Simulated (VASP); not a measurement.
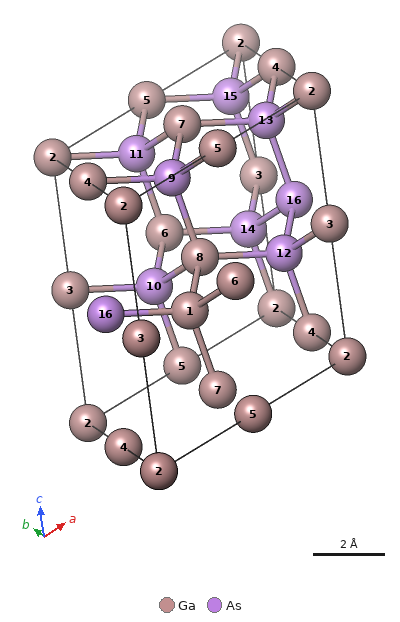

Figure 1. The structure as given in the input (ball-and-stick view of the cell of the calculation, seen slightly off an axis; atoms are numbered from 1 in the order of the input).

## GaAs: single-point calculation (part 1 of 2)

- system: GaAs (defect cell, 16 atoms in the cell)
- method: Kohn-Sham DFT of a periodic cell, LDA, VASP PAW LDA potentials, recommended, no spin polarisation (VASP 6.6.1)

The structure derives from an entry of the Crystallography Open Database. It belongs to a series of runs on one base structure; here: grid = ENCUT=280 dk=0.45 cell=2x2x2 ISMEAR=0 SIGMA=0.05 LREAL=Auto EDIFF=1e-06.

OSZICAR:
```
N       E                     dE             d eps       ncg     rms          rms(c)
DAV:   1     0.122511768335E+04    0.12251E+04   -0.45171E+04   976   0.178E+03
DAV:   2     0.140755427006E+03   -0.10844E+04   -0.10662E+04  1064   0.504E+02
DAV:   3    -0.592454268473E+02   -0.20000E+03   -0.19062E+03  1104   0.164E+02
DAV:   4    -0.755659747634E+02   -0.16321E+02   -0.15993E+02  1200   0.482E+01
DAV:   5    -0.763811474530E+02   -0.81517E+00   -0.80424E+00  1264   0.976E+00    0.894E+00
RMM:   6    -0.748618737604E+02    0.15193E+01   -0.25512E+00  1298   0.601E+00    0.518E+00
RMM:   7    -0.745894672489E+02    0.27241E+00   -0.15160E+00  1276   0.332E+00    0.179E+00
RMM:   8    -0.745683339266E+02    0.21133E-01   -0.21554E-01  1407   0.171E+00    0.469E-01
RMM:   9    -0.745657279827E+02    0.26059E-02   -0.46584E-02  1484   0.727E-01    0.157E-01
RMM:  10    -0.745667333931E+02   -0.10054E-02   -0.14030E-02  1392   0.374E-01    0.864E-02
RMM:  11    -0.745672430406E+02   -0.50965E-03   -0.54406E-03  1554   0.146E-01    0.400E-02
RMM:  12    -0.745675147827E+02   -0.27174E-03   -0.27909E-03  1522   0.675E-02    0.705E-03
RMM:  13    -0.745676661372E+02   -0.15135E-03   -0.15406E-03  1332   0.357E-02    0.607E-03
RMM:  14    -0.745677604496E+02   -0.94312E-04   -0.95164E-04  1043   0.216E-02    0.286E-03
RMM:  15    -0.745678176061E+02   -0.57156E-04   -0.57922E-04   965   0.154E-02    0.185E-03
RMM:  16    -0.745678571989E+02   -0.39593E-04   -0.39710E-04   898   0.110E-02    0.959E-04
RMM:  17    -0.745678826346E+02   -0.25436E-04   -0.25517E-04   801   0.827E-03    0.671E-04
RMM:  18    -0.745679013448E+02   -0.18710E-04   -0.18752E-04   741   0.572E-03    0.651E-04
RMM:  19    -0.745679136153E+02   -0.12270E-04   -0.12330E-04   704   0.460E-03    0.580E-04
RMM:  20    -0.745679232753E+02   -0.96600E-05   -0.96493E-05   678   0.351E-03    0.932E-04
RMM:  21    -0.745679296254E+02   -0.63501E-05   -0.64273E-05   570   0.268E-03    0.777E-04
RMM:  22    -0.745679347842E+02   -0.51588E-05   -0.52267E-05   573   0.259E-03    0.508E-04
RMM:  23    -0.745679383131E+02   -0.35289E-05   -0.35343E-05   416   0.216E-03    0.589E-04
RMM:  24    -0.745679412609E+02   -0.29478E-05   -0.29517E-05   358   0.174E-03    0.667E-04
RMM:  25    -0.745679432573E+02   -0.19964E-05   -0.20236E-05   383   0.162E-03    0.571E-04
RMM:  26    -0.745679449415E+02   -0.16843E-05   -0.17126E-05   462   0.161E-03    0.410E-04
RMM:  27    -0.745679461219E+02   -0.11803E-05   -0.11923E-05   405   0.155E-03    0.334E-04
RMM:  28    -0.745679471237E+02   -0.10018E-05   -0.10049E-05   332   0.134E-03    0.349E-04
RMM:  29    -0.745679478353E+02   -0.71162E-06   -0.71452E-06   306   0.120E-03
   1 F= -.74567948E+02 E0= -.74565660E+02  d E =-.457489E-02
```

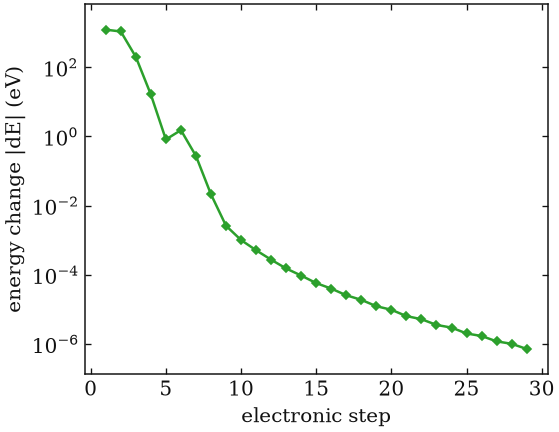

Figure 2. Convergence of the self-consistent field: energy change |dE| against the electronic step. It takes 29 electronic steps.

Parts of OUTCAR:
```
SYSTEM = GaAs
   PREC = Accurate
   ENCUT = 280
   EDIFF = 1E-6
   ISMEAR = 0
   LREAL = Auto
   LASPH = .TRUE.
   NELM = 120
   ISIF = 2
   GGA = CA

 Found      6 irreducible k-points:

 Following reciprocal coordinates:
            Coordinates               Weight
  0.000000  0.000000  0.000000      1.000000
  0.333333  0.000000  0.000000      2.000000
  0.000000  0.333333  0.000000      6.000000
  0.333333  0.333333  0.000000      6.000000
 -0.333333  0.333333  0.000000      6.000000
  0.000000 -0.333333  0.333333      6.000000
   k-points           NKPTS =      6   k-points in BZ     NKDIM =      6   number of bands    NBANDS=     80
   number of dos      NEDOS =    301   number of ions     NIONS =     16
   total plane-waves  NPLWV = 110592
   dimension x,y,z NGX =    48 NGY =   48 NGZ =   48
   dimension x,y,z NGXF=    96 NGYF=   96 NGZF=   96
   ions per type =               8   8
   NGX,Y,Z   is equivalent  to a cutoff of   9.98,  9.98,  9.98 a.u.
   NGXF,Y,Z  is equivalent  to a cutoff of  19.96, 19.96, 19.96 a.u.
 SYSTEM =  GaAs
   PREC   = accura    normal or accurate (medium, high low for compatibility)
   ISTART =      0    job   : 0-new  1-cont  2-samecut
   ICHARG =      2    charge: 1-file 2-atom 10-const
   ISPIN  =      1    spin polarized calculation?
   LNONCOLLINEAR =      F non collinear calculations
   LSORBIT =      F    spin-orbit coupling
   LASPH  =      T    aspherical Exc in radial PAW
   ENCUT  =  280.0 eV  20.58 Ry    4.54 a.u.  10.91 10.91 10.91*2*pi/ulx,y,z
   NELM   =    120;   NELMIN=  2; NELMDL= -5     # of ELM steps
   EDIFF  = 0.1E-05   stopping-criterion for ELM
   LREAL  =      T    real-space projection
   EDIFFG = 0.1E-04   stopping-criterion for IOM
   NSW    =      0    number of steps for IOM
   IBRION =     -1    ionic relax: 0-MD 1-quasi-New 2-CG
   NFREE  =      0    steps in history (QN), initial steepest desc. (CG)
   ISIF   =      2    stress and relaxation
   ISYM   =      2    0-nonsym 1-usesym 2-fastsym
   POTIM  = 0.5000    time-step for ionic-motion
   TEBEG  =    0.0;   TEEND  =   0.0 temperature during run
   PSTRESS=    0.0 pullay stress
   NELECT =     144.0000    total number of electrons
   NUPDOWN=      -1.0000    fix difference up-down
   EMIN   =  10.00;   EMAX   =-10.00  energy-range for DOS
   EFERMI =   0.00;   METHOD = LEGACY
   ISMEAR =     0;   SIGMA  =   0.05  broadening in eV -4-tet -1-fermi 0-gaus
   EFERMI_NEDOS =   21; number of points for ismear=-14 and -15
   IALGO  =     68    algorithm
   IMIX   =      4    mixing-type and parameters
     AMIX     =   0.40;   BMIX     =  1.00
     AMIX_MAG =   1.60;   BMIX_MAG =  1.00
  volume/ion in A,a.u.               =      22.59       152.44
  Fermi-wavevector in a.u.,A,eV,Ry     =   1.204628  2.276417 19.743799  1.451128
  Thomas-Fermi vector in A             =   2.340347
   LORBIT       =      0    0 simple, 1 ext, 2 COOP (PROOUT), +10 PAW based schemes
   GGA     = CA    functional components
   LHFCALC =     F    Hartree Fock is set to
   AEXX    =    0.0000 exact exchange contribution
   IVDW    =     0    specifies the selected vdW correction
   LEPSILON=     F    determine dielectric tensor
   LRPA    =     F    only Hartree local field effects (RPA)
 non-spin polarized calculation
 RMM-DIIS sequential band-by-band and
 Gauss-broadening in eV      SIGMA  =   0.05
  energy-cutoff  :      280.00
  volume of cell :      361.43
 maximum number of plane-waves:      3856
 NGX is ok and might be reduce to    48
   NGX = 21   NGY = 21   NGZ = 21

 number of electron     144.0000232 magnetization

 Free energy of the ion-electron system (eV)
  ---------------------------------------------------
  ext. energy  EPLUGINS =         0.00000000
  ---------------------------------------------------
  free energy    TOTEN  =       -74.56794784 eV

  energy without entropy =      -74.56337295  energy(sigma->0) =      -74.56566039

 E-fermi :   4.2597     XC(G=0):  -9.9213     alpha+bet : -9.7709

 val. band max:        4.2401691452   @ k =   0.3333   0.0000   0.0000
 cond. band min:       4.3290104266   @ k =   0.0000   0.3333   0.0000
 fundamental gap:      0.0888412814
 Fermi energy:         4.2597441955

 k-point     1 :       0.0000    0.0000    0.0000
  band No.  band energies     occupation
      1     -11.3453      2.00000
      2     -11.3248      2.00000
      3     -11.3248      2.00000
      4     -11.2988      2.00000
      5     -11.2647      2.00000
      6     -11.2647      2.00000
      7     -11.2455      2.00000
      8     -11.2455      2.00000
      9     -11.2455      2.00000
     10     -11.2085      2.00000
     11     -11.1993      2.00000
     12     -11.1993      2.00000
     13     -11.1915      2.00000
     14     -11.1915      2.00000
     15     -11.1856      2.00000
     16     -11.0734      2.00000
     17     -11.0734      2.00000
     18     -11.0721      2.00000
     19     -10.9961      2.00000
     20     -10.9961      2.00000
     21     -10.8380      2.00000
     22     -10.8380      2.00000
     23     -10.8150      2.00000
     24     -10.8150      2.00000
     25     -10.8092      2.00000
     26     -10.8056      2.00000
     27     -10.7668      2.00000
     28     -10.7668      2.00000
     29     -10.7402      2.00000
     30     -10.7150      2.00000
     31     -10.7122      2.00000
     32     -10.7122      2.00000
     33     -10.6948      2.00000
     34     -10.6948      2.00000
     35     -10.6742      2.00000
     36     -10.4028      2.00000
     37     -10.2898      2.00000
     38     -10.2898      2.00000
     39     -10.2250      2.00000
     40     -10.2250      2.00000
     41      -9.5515      2.00000
     42      -7.9574      2.00000
     43      -7.4738      2.00000
     44      -7.4738      2.00000
     45      -6.9185      2.00000
     46      -6.5508      2.00000
     47      -6.5508      2.00000
     48      -5.8843      2.00000
     49      -3.3067      2.00000
     50      -3.1912      2.00000
     51      -3.1912      2.00000
     52      -2.9482      2.00000
     53      -2.6175      2.00000
     54      -2.6175      2.00000
     55      -2.4989      2.00000
     56       0.2594      2.00000
     57       0.2594      2.00000
     58       1.0407      2.00000
     59       1.0591      2.00000
     60       1.2922      2.00000
     61       1.2922      2.00000
     62       2.1816      2.00000
     63       2.1816      2.00000
     64       2.5956      2.00000
     65       2.5956      2.00000
     66       2.6083      2.00000
     67       2.6423      2.00000
     68       2.9475      2.00000
     69       3.1827      2.00000
     70       3.1827      2.00000
     71       3.8484      2.00000
     72       4.3451      0.01580
     73       4.3723      0.00145
     74       4.3731      0.00135
     75       4.7139      0.00000
     76       4.7147      0.00000
     77       4.9235      0.00000
     78       5.0617      0.00000
     79       5.0699      0.00000
     80       5.4412      0.00000

 k-point     2 :       0.3333    0.0000    0.0000
  band No.  band energies     occupation
      1     -11.3433      2.00000
      2     -11.3241      2.00000
      3     -11.3241      2.00000
      4     -11.2974      2.00000
      5     -11.2628      2.00000
      6     -11.2628      2.00000
      7     -11.2453      2.00000
      8     -11.2453      2.00000
      9     -11.2453      2.00000
     10     -11.2078      2.00000
     11     -11.1987      2.00000
     12     -11.1987      2.00000
     13     -11.1907      2.00000
     14     -11.1907      2.00000
     15     -11.1855      2.00000
     16     -11.0769      2.00000
     17     -11.0755      2.00000
     18     -11.0755      2.00000
     19     -10.9964      2.00000
     20     -10.9964      2.00000
     21     -10.8389      2.00000
     22     -10.8389      2.00000
     23     -10.8204      2.00000
     24     -10.8178      2.00000
     25     -10.8178      2.00000
     26     -10.7966      2.00000
     27     -10.7661      2.00000
     28     -10.7661      2.00000
     29     -10.7409      2.00000
     30     -10.7163      2.00000
     31     -10.7121      2.00000
     32     -10.7121      2.00000
     33     -10.6949      2.00000
     34     -10.6949      2.00000
     35     -10.6742      2.00000
     36     -10.3996      2.00000
     37     -10.2884      2.00000
     38     -10.2884      2.00000
     39     -10.2247      2.00000
     40     -10.2247      2.00000
     41      -9.4405      2.00000
     42      -7.9360      2.00000
     43      -7.4067      2.00000
     44      -7.4067      2.00000
     45      -7.2987      2.00000
     46      -6.7287      2.00000
     47      -6.7287      2.00000
     48      -6.0729      2.00000
     49      -3.0202      2.00000
     50      -2.8994      2.00000
     51      -2.8994      2.00000
     52      -2.2431      2.00000
     53      -2.2431      2.00000
     54      -2.2240      2.00000
     55      -1.5861      2.00000
     56       0.1454      2.00000
     57       0.1454      2.00000
     58       0.3892      2.00000
     59       0.8199      2.00000
     60       0.8199      2.00000
     61       1.0578      2.00000
     62       1.1495      2.00000
     63       1.1508      2.00000
     64       1.1508      2.00000
     65       1.3071      2.00000
     66       2.1783      2.00000
     67       2.3062      2.00000
     68       2.3062      2.00000
     69       2.7993      2.00000
     70       2.7993      2.00000
     71       3.6629      2.00000
     72       4.2402      1.42020
     73       4.2402      1.42019
     74       5.1705      0.00000
     75       5.2318      0.00000
     76       5.2318      0.00000
     77       5.5924      0.00000
     78       6.2312      0.00000
     79       6.2322      0.00000
     80       6.9835      0.00000

 k-point     3 :       0.0000    0.3333    0.0000
  band No.  band energies     occupation
      1     -11.3405      2.00000
      2     -11.3244      2.00000
      3     -11.3206      2.00000
      4     -11.2956      2.00000
      5     -11.2663      2.00000
      6     -11.2648      2.00000
      7     -11.2509      2.00000
      8     -11.2505      2.00000
      9     -11.2425      2.00000
     10     -11.2048      2.00000
     11     -11.1994      2.00000
     12     -11.1968      2.00000
     13     -11.1946      2.00000
     14     -11.1916      2.00000
     15     -11.1888      2.00000
     16     -11.0744      2.00000
     17     -11.0726      2.00000
     18     -11.0719      2.00000
     19     -10.9959      2.00000
     20     -10.9957      2.00000
     21     -10.8438      2.00000
     22     -10.8378      2.00000
     23     -10.8166      2.00000
     24     -10.8080      2.00000
     25     -10.8050      2.00000
     26     -10.7946      2.00000
     27     -10.7748      2.00000
     28     -10.7724      2.00000
     29     -10.7462      2.00000
     30     -10.7163      2.00000
     31     -10.7116      2.00000
     32     -10.7085      2.00000
     33     -10.6981      2.00000
     34     -10.6930      2.00000
     35     -10.6812      2.00000
     36     -10.3996      2.00000
     37     -10.2895      2.00000
     38     -10.2889      2.00000
     39     -10.2262      2.00000
     40     -10.2220      2.00000
     41      -9.3681      2.00000
     42      -8.2283      2.00000
     43      -7.5524      2.00000
     44      -7.4099      2.00000
     45      -6.9572      2.00000
     46      -6.8396      2.00000
     47      -6.7225      2.00000
     48      -5.6035      2.00000
     49      -3.5296      2.00000
     50      -2.8459      2.00000
     51      -2.7275      2.00000
     52      -2.6723      2.00000
     53      -2.3035      2.00000
     54      -2.2122      2.00000
     55      -1.3637      2.00000
     56      -0.3743      2.00000
     57       0.0065      2.00000
     58       0.5446      2.00000
     59       0.7472      2.00000
     60       0.8418      2.00000
     61       1.0836      2.00000
     62       1.1757      2.00000
     63       1.4373      2.00000
     64       1.5839      2.00000
     65       1.8253      2.00000
     66       1.9988      2.00000
     67       2.2792      2.00000
     68       2.4648      2.00000
     69       2.9313      2.00000
     70       3.0785      2.00000
     71       3.5356      2.00000
     72       3.9819      2.00000
     73       4.3290      0.05010
     74       5.0533      0.00000
     75       5.3839      0.00000
     76       5.4567      0.00000
     77       5.7058      0.00000
     78       5.8053      0.00000
     79       5.8921      0.00000
     80       6.4059      0.00000
```

The command was `mpirun -np 1 vasp_std > vasp.out`.
